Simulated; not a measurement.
## Tc of AlV2C (P6_3/mmc) from its phonons

Aim: the phonon-mediated transition temperature of AlV2C (P6_3/mmc) at ambient pressure, over a range of μ*. The cell shown first is a relaxed one, from steps not shown here.

Main program and level: unnamed code; DFT PBE, scalar-relativistic, plane waves, PAW; PAW set soft_1.

**1. The cell after earlier relaxation steps**

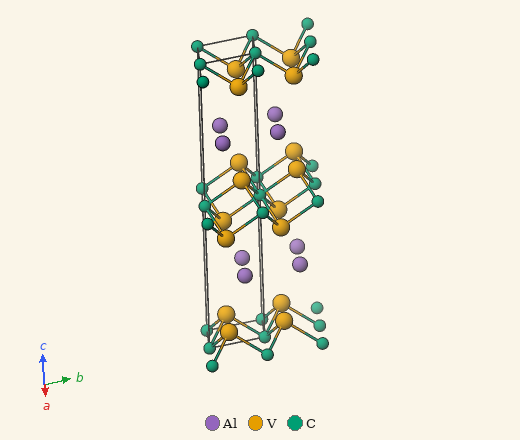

The cell as given, slightly off an axis (aluminium purple, vanadium orange, carbon teal). 2×2×1 cells are drawn. Bonds to atoms that aren't drawn are left out. Some periodic images of atoms are drawn too.

Structure file:

```cif
data_structure
_symmetry_space_group_name_H-M 'P 1'
_symmetry_Int_Tables_number 1
_cell_length_a 2.9045
_cell_length_b 2.9045
_cell_length_c 13.1338
_cell_angle_alpha 90.000
_cell_angle_beta 90.000
_cell_angle_gamma 120.000
_cell_volume 95.95
loop_
_atom_site_label
_atom_site_type_symbol
_atom_site_fract_x
_atom_site_fract_y
_atom_site_fract_z
_atom_site_occupancy
Al1 Al 0.33333 0.66667 0.25000 1
Al2 Al 0.66667 0.33333 0.75000 1
V3 V 0.33333 0.66667 0.58535 1
V4 V 0.66667 0.33333 0.41465 1
V5 V 0.66667 0.33333 0.08535 1
V6 V 0.33333 0.66667 0.91465 1
C7 C 0.00000 0.00000 0.00000 1
C8 C 0.00000 0.00000 0.50000 1
```

**2. Coupling and resistivity: q 3×3×1, k 9×9×2, scattering 12×12×8**

The run that gives the couplings also evaluates McMillan's and Allen and Dynes's formulas and, where asked, the Eliashberg equations, over a range of μ*.

input.yaml reads:

```yaml
crystal:
  lattice:
    - [2.9044736777, 0.0, 0.0]
    - [-1.4522368388, 2.5153479895, 0.0]
    - [0.0, 0.0, 13.1338200923]
  atoms:
    - { symbol: Al, position: [0.3333333333, 0.6666666667, 0.25] }
    - { symbol: Al, position: [0.6666666667, 0.3333333333, 0.75] }
    - { symbol: V, position: [0.3333333333, 0.6666666667, 0.5853528486] }
    - { symbol: V, position: [0.6666666667, 0.3333333333, 0.4146471514] }
    - { symbol: V, position: [0.6666666667, 0.3333333333, 0.0853528486] }
    - { symbol: V, position: [0.3333333333, 0.6666666667, 0.9146471514] }
    - { symbol: C, position: [0.0, 0.0, 0.0] }
    - { symbol: C, position: [0.0, 0.0, 0.5] }
kpoints:
  mp_grid: { grid: [9, 9, 2] }
hamiltonian:
  xc: pbe
  pseudopotentials: { kind: paw, paw: { folder: soft_1 } }
scf:
  occupations: { method: methfessel_paxton, width: 0.2 }
output:
  eigenvalues: true
phonons:
  method: dfpt
  qmesh: [3, 3, 1]
  temperatures: { t_max: 1000, t_step: 50 }
  qpath:
    path:
      - [[0.0, 0.0, 0.0], [0.5, 0.0, 0.0], [0.33333333, 0.33333333, 0.0], [0.0, 0.0, 0.0], [0.0, 0.0, 0.5], [0.5, 0.0, 0.5], [0.33333333, 0.33333333, 0.5], [0.0, 0.0, 0.5]]
      - [[0.5, 0.0, 0.5], [0.5, 0.0, 0.0]]
    npoints: 6
  electrical_resistivity:
    mesh: [12, 12, 8]
    temperatures: [20.0, 50.0, 80.0, 100.0, 150.0, 200.0, 273.0, 300.0, 400.0, 500.0, 600.0, 800.0]
  superconductivity: { mesh: [12, 12, 8] }
```

Command:

```
$ dft run input.yaml --threads 16 --pin off --max-ram 92160MiB --backend cuda --events-out ev --progress --plain --runs-dir out --max-vram 78GiB
```

Numbers of over 12 decimals in the logs are rounded to 6 here.

What it wrote:

```text
Engine: dft, aarch64-unknown-linux-gnu
Pseudopotentials: kind: paw
Pseudopotential: Al, paw, valence charge 3, recommended cutoff 420 eV (normal), soft_1/Al.paw
Pseudopotential: V, paw, valence charge 13, recommended cutoff 420 eV (normal), soft_1/V.paw
Pseudopotential: C, paw, valence charge 4, recommended cutoff 420 eV (normal), soft_1/C.paw
Functional definition: PBE
  parameter kappa = 0.804
  parameter beta = 0.066725
  exchange = pbe_x(kappa = kappa, mu = beta*pi^2/3)
  correlation = pbe_c(beta = beta)
[...]
Crystal: 8 atoms, lattice volume = 95.953 Å³
Basis set: ecut = 420 eV, 1879 PW (Γ), exchange–correlation on 40×40×180 points (8 copies of the dense FFT grid, shifted against one another)
Bands: 41, of which v1, the nominal top of the filled ones, is band 33 counted from 1 (32 counted from 0)
Symmetry: 24 space group operations
k-points: 24 of 162
Non-local potential: Al, projectors of the file, l = 0: 2, l = 1: 2, l = 2: 1
Non-local potential: V, projectors of the file, l = 0: 3, l = 1: 2, l = 2: 3, l = 3: 1
Non-local potential: C, projectors of the file, l = 0: 2, l = 1: 2, l = 2: 1
PAW form: soft (Blöchl's): semilocal exchange-correlation on the pseudo side does not see the compensation charge
PAW one-centre angular grid: Al, 110 points (default); XC on 64 Gauss nodes
PAW one-centre angular grid: V, 590 points (default); XC on 64 Gauss nodes
PAW one-centre angular grid: C, 110 points (default); XC on 64 Gauss nodes
Initial density: superposition of atomic densities (chi_scale 0.1, normalization cell, long waves kept (reshape's long-wave potential 0.28 eV rms))
Initial wavefunctions: pseudopotential atomic-orbital guess
[...]
Functional: x = pbe(κ = 0.804, μ = 0.219515), c = pbe(β = 0.066725)
SCF iter   1: F=—  HF=-13233.134749 eV  |F-HF|=—  |Δ(HF+E_count)|=         —  Δρ=9.43e-2  dr2=1.09e1  ethr=3.10e-3  ⟨swp⟩=4.9  Hψ=3313  notcnv=0
preconditioner: auto → Kerker (q_TF=auto, 2.563 Å⁻¹)  [metal: Δε(μ)=0.114 eV  Ē_g=6.213 eV  σ=0.200 eV  W_gap=0.46  n_scr=28 (ndim 8)  ℏωp=22.1 eV  f_vac=0.000  D(μ)=3.37/eV (n_scr^D=16)]
SCF iter   2: F=—  HF=-13230.931588 eV  |F-HF|=—  |Δ(HF+E_count)|=    2.20e0  S|Δr|=    0.00e0  Δρ=2.53e-2  dr2=1.09e0  ethr=3.10e-3  ⟨swp⟩=3.0  Hψ=2112  notcnv=0
[...]
SCF iter  12: F=-13230.788191 eV  HF=-13230.788191 eV  |F-HF|=0.00e0  |Δ(HF+E_count)|=  5.46e-12  S|Δr|=    0.00e0  Δρ=3.31e-8  dr2=1.27e-12  ethr=1.00e-12  ⟨swp⟩=6.0  Hψ=6058  notcnv=0
SCF 1 converged in 12 iterations: F = -13230.788191 eV  dr2 = 1.27e-12
  greatest PAW one-centre occupation: 1.000 electrons in one spin orbital (limit 2), on the V atom at site 4 (counted from 0), in its partial waves of l = 0
phonons: the bands overlap, so this run is a metal and interpolates without the dipole-dipole term. If the crystal is really an insulator or semiconductor, its LO-TO splitting is missing
[...]
NSCF: frozen V_eff on 24 k-points, pencils in batches of 32, up to order 164
[...]
NSCF: frozen V_eff on 24 k-points
[...]
DFPT response loops at q = (0, 0, 0) (fractional): preconditioner auto → Kerker (q_TF=auto, 2.563 Å⁻¹) (partly filled bands, converged f_vac=0.000); β = 1.00, the filter's whole step (`scf.mixing.beta` (0.50) is not read by the response loops under this deck's `scf.mixing.preconditioner`; to damp them name `kerker` or `kerker_dos`, under which they read `scf.mixing.beta`, and type it under 1.00, their step now; both keys bind the ground state too); Anderson in place of MSR1; while a model of the screening serves, it and β = 1 on shorter waves in the place of filter and β
[...]
NSCF: frozen V_eff on 180 k-points
[...]
DFPT response loops at q = (0, 0.333333, 0) (fractional): mixed as the last ones told, above
[...]
NSCF: frozen V_eff on 76 k-points
[...]
DFPT response loops at q = (0.333333, 0.333333, 0) (fractional): mixed as the last ones told, above
[...]
SCF iter   1: F=—  HF=-13233.134749 eV  |F-HF|=—  |Δ(HF+E_count)|=         —  Δρ=9.43e-2  dr2=1.09e1  ethr=3.10e-3  ⟨swp⟩=4.9  Hψ=3313  notcnv=0
SCF iter   2: F=—  HF=-13230.931588 eV  |F-HF|=—  |Δ(HF+E_count)|=    2.20e0  S|Δr|=    0.00e0  Δρ=2.53e-2  dr2=1.09e0  ethr=3.10e-3  ⟨swp⟩=3.0  Hψ=2112  notcnv=0
[...]
SCF 2 converged in 12 iterations: F = -13230.788191 eV  dr2 = 1.30e-12
[...]
SCF converged after 12 iterations
[...]
Hall coefficient in a weak field at 50 K (a third of the trace): -1.060e-10 m³/C (as a tensor it moves by 44.1 % between the two finest meshes); by each state's relaxation time: -1.389e-10 m³/C; by a constant relaxation time: -1.467e-10 m³/C
  mean free path at 80 K (of a tensor a third of its trace): 187 nm by what each carries, 134 by the Fermi surface alone
  Hall coefficient in a weak field at 80 K (a third of the trace): -1.125e-10 m³/C (as a tensor it moves by 38.8 % between the two finest meshes); by each state's relaxation time: -1.249e-10 m³/C; by a constant relaxation time: -1.476e-10 m³/C
  mean free path at 100 K (of a tensor a third of its trace): 80.7 nm by what each carries, 61.3 by the Fermi surface alone
  Hall coefficient in a weak field at 100 K (a third of the trace): -1.184e-10 m³/C (as a tensor it moves by 34.0 % between the two finest meshes); by each state's relaxation time: -1.249e-10 m³/C; by a constant relaxation time: -1.484e-10 m³/C
  mean free path at 150 K (of a tensor a third of its trace): 25.3 nm by what each carries, 20.9 by the Fermi surface alone
  Hall coefficient in a weak field at 150 K (a third of the trace): -1.243e-10 m³/C (as a tensor it moves by 30.1 % between the two finest meshes); by each state's relaxation time: -1.243e-10 m³/C; by a constant relaxation time: -1.506e-10 m³/C
  mean free path at 200 K (of a tensor a third of its trace): 13.9 nm by what each carries, 11.8 by the Fermi surface alone
  Hall coefficient in a weak field at 200 K (a third of the trace): -1.259e-10 m³/C (as a tensor it moves by 30.7 % between the two finest meshes); by each state's relaxation time: -1.244e-10 m³/C; by a constant relaxation time: -1.534e-10 m³/C
  mean free path at 273 K (of a tensor a third of its trace): 8.25 nm by what each carries, 7.18 by the Fermi surface alone
  Hall coefficient in a weak field at 273 K (a third of the trace): -1.284e-10 m³/C (as a tensor it moves by 33.3 % between the two finest meshes); by each state's relaxation time: -1.266e-10 m³/C; by a constant relaxation time: -1.583e-10 m³/C
  mean free path at 300 K (of a tensor a third of its trace): 7.19 nm by what each carries, 6.27 by the Fermi surface alone
  Hall coefficient in a weak field at 300 K (a third of the trace): -1.297e-10 m³/C (as a tensor it moves by 34.1 % between the two finest meshes); by each state's relaxation time: -1.279e-10 m³/C; by a constant relaxation time: -1.602e-10 m³/C
  mean free path at 400 K (of a tensor a third of its trace): 4.93 nm by what each carries, 4.30 by the Fermi surface alone
  Hall coefficient in a weak field at 400 K (a third of the trace): -1.372e-10 m³/C (as a tensor it moves by 35.8 % between the two finest meshes); by each state's relaxation time: -1.356e-10 m³/C; by a constant relaxation time: -1.680e-10 m³/C
  mean free path at 500 K (of a tensor a third of its trace): 3.81 nm by what each carries, 3.31 by the Fermi surface alone
  Hall coefficient in a weak field at 500 K (a third of the trace): -1.471e-10 m³/C (as a tensor it moves by 35.2 % between the two finest meshes); by each state's relaxation time: -1.455e-10 m³/C; by a constant relaxation time: -1.756e-10 m³/C
  mean free path at 600 K (of a tensor a third of its trace): 3.14 nm by what each carries, 2.71 by the Fermi surface alone
  Hall coefficient in a weak field at 600 K (a third of the trace): -1.572e-10 m³/C (as a tensor it moves by 33.5 % between the two finest meshes); by each state's relaxation time: -1.555e-10 m³/C; by a constant relaxation time: -1.824e-10 m³/C
  mean free path at 800 K (of a tensor a third of its trace): 2.35 nm by what each carries, 2.02 by the Fermi surface alone
  Hall coefficient in a weak field at 800 K (a third of the trace): -1.732e-10 m³/C (as a tensor it moves by 29.8 % between the two finest meshes); by each state's relaxation time: -1.712e-10 m³/C; by a constant relaxation time: -1.920e-10 m³/C
  the resistivity times a path that all electrons share, by the Fermi surface of the deck's mesh alone (a third of the trace): 1.627e-15 Ω·m²
  not converged in the mesh (λ; λ_tr; the resistivity at 20 K by 56.49 %; the resistivity at 50 K by 41.99 %; the resistivity at 80 K by 40.21 %; the resistivity at 100 K by 39.64 %; the resistivity at 150 K by 38.74 %; the resistivity at 200 K by 38.38 %; the resistivity at 273 K by 38.33 %; the resistivity at 300 K by 38.34 %; the resistivity at 400 K by 38.22 %; the resistivity at 500 K by 37.73 %; the resistivity [...]
  vibrations of 9 cells: unjudged by the run; compare a larger repeat
  the changes of the potential over all sites missed a rigid shift's by 0.00 % (the site terms' by 0.01 %)
  at the force constants' own smearing the fine mesh and the k-points of their solves give squared frequencies that differ by 11.1 % of the larger at the most, at (0, 0, 0)
--- Superconductivity: potentials and phonons of a 3×3×1 supercell ---
           mesh         λ    ħω_log (meV)  μ* declared at (meV)
        12×12×8    0.2784          34.131               42.957
          6×6×4    0.2819          36.461               44.441
  λ by the species' shares of the modes' patterns: Al 0.0696, V 0.1680, C 0.0408
  with the Fermi level up to 88.3 meV (the hardest mode) off, states and modes as they are: density of states 2.0762 to 2.8973 /eV of one spin and cell, λ 0.2276 to 0.3067
  transition temperature on the deck's mesh (K), isotropic and anisotropic, restricted to the Fermi surface (FSR) and over the full bandwidth (FBW), and the last with the density of states resolved in a narrower window:
        μ*   McMillan   Allen–Dynes      iso. FSR      iso. FBW    aniso. FSR    aniso. FBW  narrow window
      0.08      0.246         0.249         0.226         0.225         0.270         0.270          0.271
      0.10      0.086         0.087    none_found    none_found         0.103         0.100          0.102
      0.12      0.021         0.021    none_found    none_found    none_found    none_found     none_found
      0.13      0.009         0.009    none_found    none_found    none_found    none_found     none_found
      0.14      0.003         0.003    none_found    none_found    none_found    none_found     none_found
      0.16      0.000         0.000    none_found    none_found    none_found    none_found     none_found
      0.20      0.000         0.000    none_found    none_found    none_found    none_found     none_found
  none_found: no transition down to 0.1 K
  isotope coefficients −∂ln Tc/∂ln M under μ* = 0.13, the force constants as they are, of the isotropic transitions restricted to the Fermi surface and over the full bandwidth: Al - and -, V - and -, C - and -
  gaps at the Fermi level over the full bandwidth under μ* = 0.1, 0.025 K: 0.009 to 0.020 meV
  converged in the mesh: between neighbouring meshes, the two finest first, λ moves by 1.24 % and the anisotropic transition temperature over the full bandwidth at μ* = 0.13 by nothing (neither mesh has one); converged means that the two finest part by at most 2.00 % and 5.00 %
  vibrations of 9 cells: unjudged by the run; compare a larger repeat
  the changes of the potential over all sites missed a rigid shift's by 0.00 % (the site terms' by 0.01 %)
  at the force constants' own smearing the fine mesh and the k-points of their solves give squared frequencies that differ by 11.1 % of the larger at the most, at (0, 0, 0)
```

Elapsed: 62 s, on 1 × NVIDIA GB200 with 16 threads of Arm Neoverse V2, shared host; peak memory 4.3 GiB.

This run has no spin polarisation, although V can carry a moment.

This step gave:

- volume per atom: 11.99 Å³/atom
- metallic on mesh: yes
- gap on the k-mesh: 0 eV
- zero point energy: 0.5505 eV/cell
- share of imaginary modes in the plain interpolation between solved wavevectors: 0
- highest frequency, solved or plainly interpolated: 711.7 cm⁻¹
- Debye temperature (second moment): 771 K
- resistivity at 300 K: 27.28 μΩ cm, mean of the axes
- coupling constant λ: 0.2784
- density of states at the Fermi level: 2.607 states/eV a spin and cell
- log mean phonon energy ħω_log: 34.13 meV
- transport coupling constant λ_tr: 0.3037, 0.3037, 0.2814 (xx, yy, zz)
- Drude plasma energy: 4.615, 4.615, 2.252 eV (xx, yy, zz)
- resistivity times mean free path: 8.791, 8.791, 31.23 × 10⁻¹⁶ Ω m² (xx, yy, zz)
- second-moment phonon energy ħω₂: 42.96 meV

An empty cell: under 1 mK by a formula, or no transition down to the floor of the Eliashberg search. Transition temperatures:

```tsv
μ*	McMillan Tc (K)	Allen–Dynes Tc (K)	isotropic Fermi-surface Tc (K)	isotropic full bandwidth Tc (K)	anisotropic Fermi-surface Tc (K)	anisotropic full bandwidth Tc (K)	anisotropic narrow window Tc (K)
0.08	0.246	0.249	0.226	0.225	0.27	0.27	0.271
0.1	0.0863	0.0871	-	-	0.103	0.1	0.102
0.12	0.0212	0.0213	-	-	-	-	-
0.13	0.00862	0.00869	-	-	-	-	-
0.14	0.00292	0.00294	-	-	-	-	-
0.16	-	-	-	-	-	-	-
0.2	-	-	-	-	-	-	-
```

**3. Coupling and resistivity: q 3×3×1, k 12×12×2, scattering 18×18×8**

The next rung changes the k mesh of the density and its response; the scattering mesh, which samples the Fermi surface.

input.yaml: that of step 2 with these lines changed.

```diff
@@ -15,3 +15,3 @@
 kpoints:
-  mp_grid: { grid: [9, 9, 2] }
+  mp_grid: { grid: [12, 12, 2] }
 hamiltonian:
@@ -33,4 +33,4 @@
   electrical_resistivity:
-    mesh: [12, 12, 8]
+    mesh: [18, 18, 8]
     temperatures: [20.0, 50.0, 80.0, 100.0, 150.0, 200.0, 273.0, 300.0, 400.0, 500.0, 600.0, 800.0]
-  superconductivity: { mesh: [12, 12, 8] }
+  superconductivity: { mesh: [18, 18, 8] }
```

What it wrote:

```text
[...]
Crystal: 8 atoms, lattice volume = 95.953 Å³
Basis set: ecut = 420 eV, 1879 PW (Γ), exchange–correlation on 40×40×180 points (8 copies of the dense FFT grid, shifted against one another)
Bands: 41, of which v1, the nominal top of the filled ones, is band 33 counted from 1 (32 counted from 0)
Symmetry: 24 space group operations
k-points: 38 of 288
[...]
SCF iter   1: F=—  HF=-13233.132977 eV  |F-HF|=—  |Δ(HF+E_count)|=         —  Δρ=9.53e-2  dr2=1.10e1  ethr=3.10e-3  ⟨swp⟩=5.1  Hψ=5273  notcnv=0
[...]
SCF iter   2: F=—  HF=-13230.908893 eV  |F-HF|=—  |Δ(HF+E_count)|=    2.22e0  S|Δr|=    0.00e0  Δρ=2.53e-2  dr2=1.09e0  ethr=3.10e-3  ⟨swp⟩=2.9  Hψ=3349  notcnv=0
[...]
SCF iter  12: F=-13230.769330 eV  HF=-13230.769330 eV  |F-HF|=1.82e-12  |Δ(HF+E_count)|=    0.00e0  S|Δr|=    0.00e0  Δρ=2.04e-8  dr2=3.82e-13  ethr=1.00e-12  ⟨swp⟩=6.2  Hψ=8182  notcnv=0
SCF 1 converged in 12 iterations: F = -13230.769330 eV  dr2 = 3.82e-13
[...]
NSCF: frozen V_eff on 38 k-points, pencils in batches of 32, up to order 164
[...]
NSCF: frozen V_eff on 38 k-points
[...]
SCF iter   1: F=—  HF=-13233.132977 eV  |F-HF|=—  |Δ(HF+E_count)|=         —  Δρ=9.53e-2  dr2=1.10e1  ethr=3.10e-3  ⟨swp⟩=5.1  Hψ=5273  notcnv=0
SCF iter   2: F=—  HF=-13230.908893 eV  |F-HF|=—  |Δ(HF+E_count)|=    2.22e0  S|Δr|=    0.00e0  Δρ=2.53e-2  dr2=1.09e0  ethr=3.10e-3  ⟨swp⟩=2.9  Hψ=3349  notcnv=0
[...]
SCF 2 converged in 12 iterations: F = -13230.769330 eV  dr2 = 3.90e-13
[...]
SCF converged after 12 iterations
[...]
vibrations of 9 cells: unjudged by the run; compare a larger repeat
[...]
--- Superconductivity: potentials and phonons of a 3×3×1 supercell ---
           mesh         λ    ħω_log (meV)  μ* declared at (meV)
        18×18×8    0.2779          33.806               42.651
          9×9×4    0.2657          34.672               43.531
  λ by the species' shares of the modes' patterns: Al 0.0698, V 0.1683, C 0.0398
[...]
0.08      0.240         0.242         0.220         0.220         0.251         0.251          0.252
      0.10      0.084         0.084    none_found    none_found    none_found    none_found     none_found
      0.12      0.020         0.021    none_found    none_found    none_found    none_found     none_found
      0.13      0.008         0.008    none_found    none_found    none_found    none_found     none_found
      0.14      0.003         0.003    none_found    none_found    none_found    none_found     none_found
      0.16      0.000         0.000    none_found    none_found    none_found    none_found     none_found
      0.20      0.000         0.000    none_found    none_found    none_found    none_found     none_found
  none_found: no transition down to 0.1 K
[...]
not converged in the mesh (λ): between neighbouring meshes, the two finest first, λ moves by 4.42 % and the anisotropic transition temperature over the full bandwidth at μ* = 0.13 by nothing (neither mesh has one); converged means that the two finest part by at most 2.00 % and 5.00 %
  vibrations of 9 cells: unjudged by the run; compare a larger repeat
[...]
```

It took 99 s on 1 × NVIDIA GB200 with 16 threads; peak memory 7.6 GiB; 15 min of CPU time.

Numbers from this step:

```yaml
zero_point_energy: 0.5470 eV/cell
highest_frequency_solved_or_plainly_interpolated: 700.4 cm⁻¹
debye_temperature_second_moment: 767 K
resistivity_at_300_k: 27.05 μΩ cm, mean of the axes
coupling_constant_lambda: 0.2779
density_of_states_at_the_fermi_level: 2.6 states/eV a spin and cell
log_mean_phonon_energy_omega_log: 33.81 meV
transport_coupling_constant_lambda_tr: 0.3015, 0.3015, 0.2772 (xx, yy, zz)
drude_plasma_energy: 4.491, 4.491, 2.269 eV (xx, yy, zz)
resistivity_times_mean_free_path: 9.217, 9.217, 28.99 × 10⁻¹⁶ Ω m² (xx, yy, zz)
second_moment_phonon_energy_omega: 42.65 meV
```

An empty cell: under 1 mK by a formula, or no transition down to the floor of the Eliashberg search. Transition temperatures:

```tsv
μ*	McMillan Tc (K)	Allen–Dynes Tc (K)	isotropic Fermi-surface Tc (K)	isotropic full bandwidth Tc (K)	anisotropic Fermi-surface Tc (K)	anisotropic full bandwidth Tc (K)	anisotropic narrow window Tc (K)
0.08	0.24	0.242	0.22	0.22	0.251	0.251	0.252
0.1	0.0837	0.0845	-	-	-	-	-
0.12	0.0204	0.0206	-	-	-	-	-
0.13	0.00825	0.00832	-	-	-	-	-
0.14	0.00277	0.0028	-	-	-	-	-
0.16	-	-	-	-	-	-	-
0.2	-	-	-	-	-	-	-
```

For the log mean phonon energy ħω_log, step 2 gave 34.1 meV; this run, with k-mesh 12×12×2 and scattering mesh 18×18×8, gives 33.8 meV.

[end of part 1 of 2]

[Logs are printed without paths, hosts, clocks, repeated set-up lines and the standing remarks that a program may print on its own settings, such as how far it seeks lower states.]

[Hosts, paths, dates, database ids (printed as entryN), source tags and the programs' standing remarks are cut or masked in the printed files.]
